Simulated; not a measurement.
## Single-point calculation of SnO

SnO (8 atoms in the cell), computed with DFT, PBE, dispersion d3bj, plane waves, PAW, no spin polarisation.

The structure derives from an entry of the Crystallography Open Database. Figures and captions count atoms from 1; the log counts them from 0 in places.

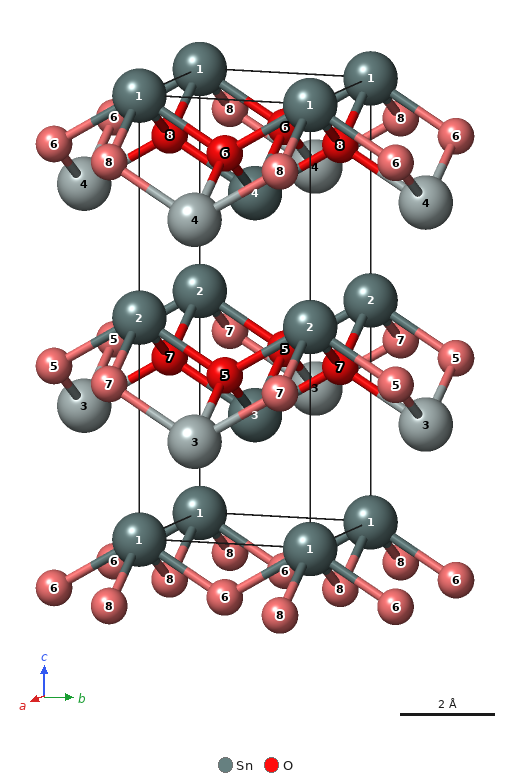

The input geometry (ball-and-stick view of the cell of the calculation, seen slightly off an axis; neighbours outside the cell are drawn fainter; atoms are numbered from 1 in the order of the input).

Input
```yaml
crystal:
  lattice:
    - [2.7396316941, -2.7396240793, 0.0]
    - [2.7396316941, 2.7396240793, 0.0]
    - [0.0, 0.0, 9.6130310678]
  atoms:
    - { symbol: Sn, position: [2.00656e-05, -2.00656e-05, -0.0019791282] }
    - { symbol: Sn, position: [-2.00656e-05, 2.00656e-05, 0.4980208718] }
    - { symbol: Sn, position: [0.499989998, 0.500010002, 0.2589800474] }
    - { symbol: Sn, position: [0.500010002, 0.499989998, 0.7589800474] }
    - { symbol: O, position: [1.000022022, 0.4999745005, 0.3784995404] }
    - { symbol: O, position: [-2.2022e-05, 0.5000254995, 0.8784995404] }
    - { symbol: O, position: [0.5000254995, -2.2022e-05, 0.3784995404] }
    - { symbol: O, position: [0.4999745005, 1.000022022, 0.8784995404] }
basis:
  ecutwfc: 420
kpoints:
  mp_grid: { grid: [10, 10, 4] }
hamiltonian:
  xc: pbe
  dispersion: d3bj
scf:
  occupations: { method: gaussian, width: 0.1 }
  convergence: { dr2_threshold: 1.0e-08 }
output:
  forces: true
  eigenvalues: true
  stress: true
```

Run on 2 threads of Intel Xeon @ 2.70GHz, 189 GiB of memory available, shared host.

Command:
```bash
dft run input.yaml --threads 2 --pin off --max-ram 5120MiB --backend cpu --events-out ev --progress --plain --runs-dir out
```

Log
```
Warning: the atoms were moved onto the symmetric positions of the space group found under crystal.symmetry.tolerance 1.0e-5 (fractional; no operation is sought that the atoms, as they stand in a round, miss by more than twice it, and no atom is moved by as much as it), and the run uses the moved positions. Before a round's move an operation carried an atom to 5.58e-5 Å from where it should land, the largest such distance. Atom 0 (counting from 0) moved farthest, by 2.79e-5 Å; the longest move in fractions of the cell, of whichever atom, is 0.71 of the tolerance, in 1 round. To run the atoms as typed, lower crystal.symmetry.tolerance until the operations that they miss are no longer found, or set crystal.symmetry.detect: false (a key that needs symmetry detection or time reversal refuses this as the deck is read). The positions used, in the order of the run's atom list: position: [1.5033799999991796e-5, -1.5033800000001355e-5, -0.0019795878000000095]; position: [-1.5033800000001355e-5, 1.5033799999991796e-5, 0.4980204122]; position: [0.4999849662, 0.5000150338, 0.2589795878]; position: [0.5000150338, 0.4999849662, 0.7589795878]; position: [1.00002376075, 0.49997623924999995, 0.3785]; position: [-2.3760749999980635e-5, 0.50002376075, 0.8785]; position: [0.50002376075, -2.3760749999980635e-5, 0.3785]; position: [0.49997623924999995, 1.00002376075, 0.8785];
Warning: output.stress: scf.convergence.dr2_threshold = 1e-8 eV is looser than the 8e-10 eV advised for a printed stress (1e-10 eV for each atom of the cell: 8). What an SCF threshold leaves in a stress goes as its square root, and in the free energy as the threshold itself, and one threshold admits the most on a small cell: of the crystals measured, under no hybrid functional and no lock of the moments, on runs that ended without the residual-converged pass, on stresses that held no estimate of that error, the worst erred by over 100 MPa in a component at 1e-7 eV an atom and by under 5 at 1e-10. Set scf.convergence.dr2_threshold to 8e-10 eV or tighter. The threshold is an SCF's pass mark: one that does not reach it within its budget of iterations ends unconverged, or closes short of it on a stop that the run arms, and scf.convergence.dr2_threshold's page says what that costs each kind of run
Engine: dft, x86_64-unknown-linux-gnu
Pseudopotentials: kind: paw
Pseudopotential: Sn, paw, valence charge 14, recommended cutoff 420 eV (normal), Sn.paw
Pseudopotential: O, paw, valence charge 6, recommended cutoff 420 eV (normal), O.paw
Functional definition: PBE
  parameter kappa = 0.804
  parameter beta = 0.06672455060314922
  exchange = pbe_x(kappa = kappa, mu = beta*pi^2/3)
  correlation = pbe_c(beta = beta)
Crystal: 8 atoms, lattice volume = 144.302 Å³
Basis set: ecut = 420 eV, 2857 PW (Γ), exchange–correlation on 54×54×144 points (8 copies of the dense FFT grid, shifted against one another)
Bands: 48, of which v1, the nominal top of the filled ones, is band 40 counted from 1 (39 counted from 0)
Symmetry: 8 space group operations
Space group: Cmce (ITA 64), of the structure as read, at distance tolerance 5.2e-5 Å
k-points: 93 of 400
Non-local potential: Sn, projectors of the file, l = 0: 2, l = 1: 2, l = 2: 2, l = 3: 2
Non-local potential: O, projectors of the file, l = 0: 2, l = 1: 2, l = 2: 1
PAW form: soft (Blöchl's): semilocal exchange-correlation on the pseudo side does not see the compensation charge
PAW one-centre angular grid: Sn, 590 points (default); XC on 64 Gauss nodes
PAW one-centre angular grid: O, 110 points (default); XC on 64 Gauss nodes
Initial density: superposition of atomic densities (neutral atoms: chi_scale 0, normalization atom), corrected by the library's trained network
Initial wavefunctions: pseudopotential atomic-orbital guess
Functional: x = pbe(κ = 0.804, μ = 0.2195149727645171), c = pbe(β = 0.06672455060314922)
SCF iter   1: F=—  HF=-26368.599213 eV  |F-HF|=—  |Δ(HF+E_count)|=         —  Δρ=1.26e-3  dr2=1.06e-3  ethr=1.77e-3  ⟨swp⟩=6.2  Hψ=17400  notcnv=0
preconditioner: auto → Resta (q_TF=auto, 2.473 Å⁻¹)  ε∞=3.4  [insulator: Δε(μ)=0.230 eV  Ē_g=17.932 eV  σ=0.100 eV  W_gap=0.88  n_scr=38 (ndim 8)  ℏωp=27.6 eV  f_vac=0.018  D(μ)=0.06/eV (n_scr^D=0)  ε∞_Penn≈3.4]
SCF iter   2: F=—  HF=-26368.601150 eV  |F-HF|=—  |Δ(HF+E_count)|=   1.94e-3  Δρ=7.43e-4  dr2=5.88e-4  ethr=1.33e-6  ⟨swp⟩=2.3  Hψ=9013  notcnv=0
SCF iter   3: F=—  HF=-26368.601991 eV  |F-HF|=—  |Δ(HF+E_count)|=   8.41e-4  Δρ=6.50e-4  dr2=5.14e-4  ethr=7.35e-7  ⟨swp⟩=3.0  Hψ=9178  notcnv=0
automatic band count: iteration 3 solves 47 bands in place of 48: the levels show a gap, and the empty bands left out lie too high to hold charge; the band table lists the bands solved (type scf.n_extra_bands for more)
SCF iter   4: F=—  HF=-26368.601921 eV  |F-HF|=—  |Δ(HF+E_count)|=   6.99e-5  Δρ=1.07e-4  dr2=2.04e-5  ethr=6.43e-7  ⟨swp⟩=2.0  Hψ=5542  notcnv=0
SCF iter   5: F=—  HF=-26368.601928 eV  |F-HF|=—  |Δ(HF+E_count)|=   7.44e-6  Δρ=3.28e-5  dr2=1.60e-6  ethr=2.54e-8  ⟨swp⟩=3.0  Hψ=8163  notcnv=0
SCF iter   6: F=—  HF=-26368.601929 eV  |F-HF|=—  |Δ(HF+E_count)|=   7.68e-7  Δρ=7.08e-6  dr2=7.33e-8  ethr=2.01e-9  ⟨swp⟩=2.0  Hψ=5716  notcnv=0
SCF iter   7: F=-26368.601929 eV  HF=-26368.601929 eV  |F-HF|=8.67e-9  |Δ(HF+E_count)|=   7.92e-8  Δρ=2.35e-6  dr2=7.07e-9  ethr=1.25e-11  ⟨swp⟩=7.9  Hψ=21276  notcnv=0
SCF 1 converged in 7 iterations: F = -26368.601929 eV  dr2 = 7.07e-9
  greatest PAW one-centre occupation: 0.993 electrons in one spin orbital (limit 2), on the Sn atom at site 2 (counted from 0), in its partial waves of l = 2
```

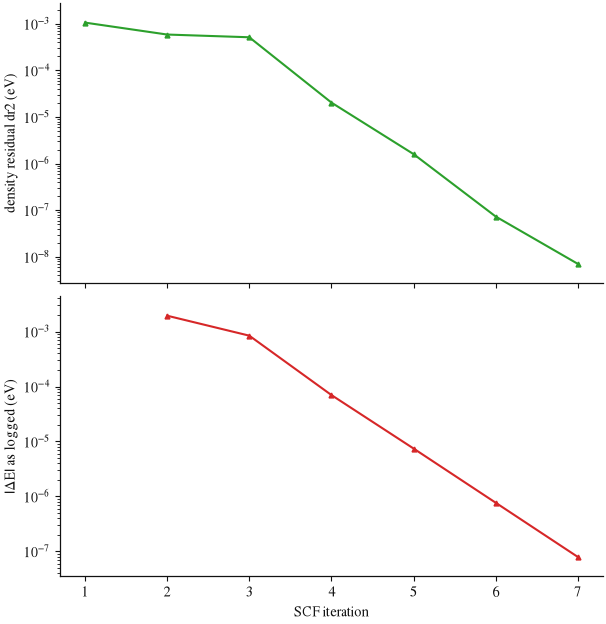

Convergence of the self-consistent field: density residual dr2 and size of the energy change against the SCF iteration. The residual falls at every step.

```
SCF converged after 7 iterations
Free energy (F): -26368.601929 eV
Harris-Foulkes:  -26368.601929 eV  (|F-HF|=8.67e-9)
Internal energy: -26368.601623 eV  (E = F + TS)
E sigma→0 (E₀):  -26368.601776 eV
Entropy (-TS):   -0.000306 eV (-0.038 meV/atom)
Fermi energy:    9.530072 eV
--- Per-component energies (eV) ---
  E_band       = -396.983322
  E_kinetic    = 1444.531505
  E_local      = -5375.876909  (includes V_loc(G=0)·N_el)
  E_nonlocal   = 63.740435
  E_hartree    = 2896.467208
  E_xc         = -1825.234435
  E_vxc        = -760.208377  (∫ρ·V_xc dr)
  E_paw        = -17176.732965  (= ΣΔE_a)
  E_vpaw       = -1562.115515  (= ΣTr[D̂ρ^β])
  E_aug_tail   = 0.009573  (compensation charges beyond the density's cutoff)
  E_ewald      = -6393.682047
  E_disp       = -1.823988  (pairwise vdW)
  E_smearing   = -0.000306  (= −TS)
  E_closure    = 0.000000  (closes the sum)
  Σ components = -26368.601929   (vs F -26368.601929, Δ=0.00e0)
--- Forces (eV/Å), atoms counted from 1 ---
  atom   1  Sn     0.00000000     0.00062515     0.00016893
  atom   2  Sn     0.00000000    -0.00062515     0.00016893
  atom   3  Sn    -0.00000000    -0.00062515    -0.00016893
  atom   4  Sn    -0.00000000     0.00062515    -0.00016893
  atom   5  O      0.00000000     0.00064673     0.00000000
  atom   6  O      0.00000000    -0.00064673     0.00000000
  atom   7  O     -0.00000000     0.00064673     0.00000000
  atom   8  O     -0.00000000    -0.00064673     0.00000000
  max |Σ_I F_I| component: 1.08e-19 eV/Å
--- Stress (GPa, compression-positive) ---
       -1.738478       0.000000       0.000000
        0.000000      -1.738042      -0.000000
        0.000000      -0.000000      -0.596079
  P = ⅓ Tr σ = -1.3575 GPa (-13.575 kbar)
--- Band table (eV; the first three rows and the last of 93) ---
  k-point 0: bands = ["-12.3956", "-12.3786", "-12.0309", "-12.0198", "-12.0198", "-12.0141", "-11.9891", "-11.9883", "-11.9883", "-11.9740", "-11.9717", "-11.9527", "-11.9501", "-11.9489", "-11.9410", "-11.9410", "-11.9353", "-11.9270", "-11.9065", "-11.9065", "-10.3410", "-10.3034", "-7.9544", "-7.9535", "0.5987", "2.1987", "2.9109", "3.4975", "3.4975", "3.6218", "3.6218", "6.1450", "6.2248", "6.3252", "6.4360", "6.4360", "6.4529", "6.4529", "7.5214", "9.3823", "11.1106", "11.5037", "12.3858", "12.3858", "12.9663", "13.9996", "14.0483"]
  k-point 1: bands = ["-12.3932", "-12.3812", "-12.0283", "-12.0165", "-12.0165", "-12.0165", "-11.9952", "-11.9952", "-11.9873", "-11.9757", "-11.9721", "-11.9587", "-11.9487", "-11.9406", "-11.9371", "-11.9337", "-11.9337", "-11.9286", "-11.9102", "-11.9102", "-10.3355", "-10.3090", "-7.9542", "-7.9536", "0.7269", "1.6806", "3.5152", "3.5153", "3.5778", "3.6029", "3.6029", "5.6445", "6.1565", "6.2131", "6.4386", "6.4387", "6.4506", "6.4506", "8.1195", "9.2783", "11.0648", "11.3216", "12.5364", "12.5364", "13.1891", "13.5906", "13.5906"]
  k-point 2: bands = ["-12.3873", "-12.3873", "-12.0223", "-12.0223", "-12.0073", "-12.0073", "-12.0073", "-12.0073", "-11.9824", "-11.9824", "-11.9667", "-11.9667", "-11.9420", "-11.9420", "-11.9333", "-11.9333", "-11.9205", "-11.9205", "-11.9205", "-11.9205", "-10.3223", "-10.3223", "-7.9539", "-7.9539", "1.1007", "1.1007", "3.5586", "3.5586", "3.5586", "3.5586", "4.5942", "4.5942", "6.1849", "6.1849", "6.4450", "6.4450", "6.4450", "6.4450", "8.8664", "8.8664", "11.0840", "11.0840", "12.9655", "12.9655", "12.9655", "12.9655", "13.6662"]
  k-point 92: bands = ["-12.3117", "-12.3117", "-12.3117", "-12.3117", "-11.9978", "-11.9978", "-11.9978", "-11.9978", "-11.9659", "-11.9659", "-11.9659", "-11.9659", "-11.9138", "-11.9138", "-11.9138", "-11.9138", "-11.9052", "-11.9052", "-11.9052", "-11.9052", "-8.8012", "-8.8012", "-8.8012", "-8.8012", "0.7610", "0.7610", "0.7610", "0.7610", "4.4184", "4.4184", "4.4184", "4.4184", "7.0981", "7.0981", "7.0981", "7.0981", "7.2127", "7.2127", "7.2127", "7.2127", "10.4930", "10.4930", "10.4930", "10.4930", "14.6081", "14.6081", "14.6081"]
```

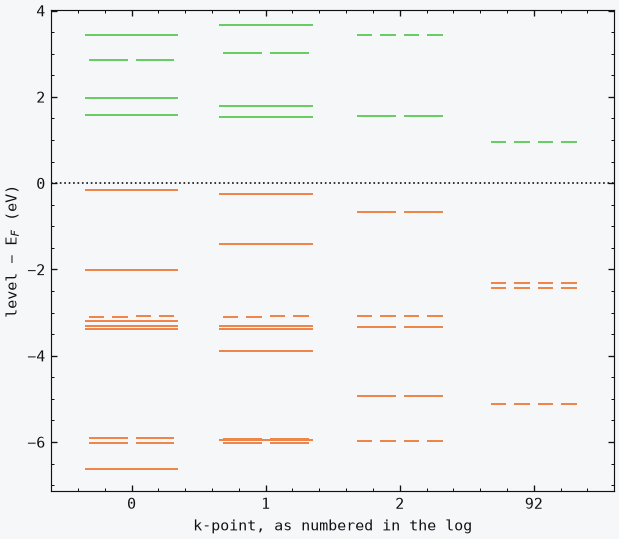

Kohn–Sham levels near the Fermi level (dotted) at the few k-points that the log prints; levels within 0.02 eV of each other stand side by side. Among these points the highest filled and lowest empty levels are 1.11 eV apart; the gap on the full mesh, 0.23 eV, has an edge at a point that isn't printed.

Key numbers

```json
{"quantity": "outcome", "value": "converged"}
{"quantity": "space group (tolerance 0.01 Å)", "value": "P4/nmm (129)"}
{"quantity": "electrons treated", "value": "80"}
{"quantity": "free energy", "value": "−26368.6019 eV"}
{"quantity": "Fermi energy", "value": "9.530 eV"}
{"quantity": "gap on the k-point mesh", "value": "0.23 eV"}
{"quantity": "pressure", "value": "−1.36 GPa"}
{"quantity": "largest force (length of the vector)", "value": "0.001 eV/Å"}
{"quantity": "wall time", "value": "19 s (CPU time 37 s)"}
{"quantity": "peak memory", "value": "0.73 GiB"}
```

Remarks

Settings chosen away from the usual ones: scf.convergence.dr2_threshold set to 1e-08. Warnings of the run: the SCF threshold is looser than advised for the printed stress; the structure was made exactly symmetric.
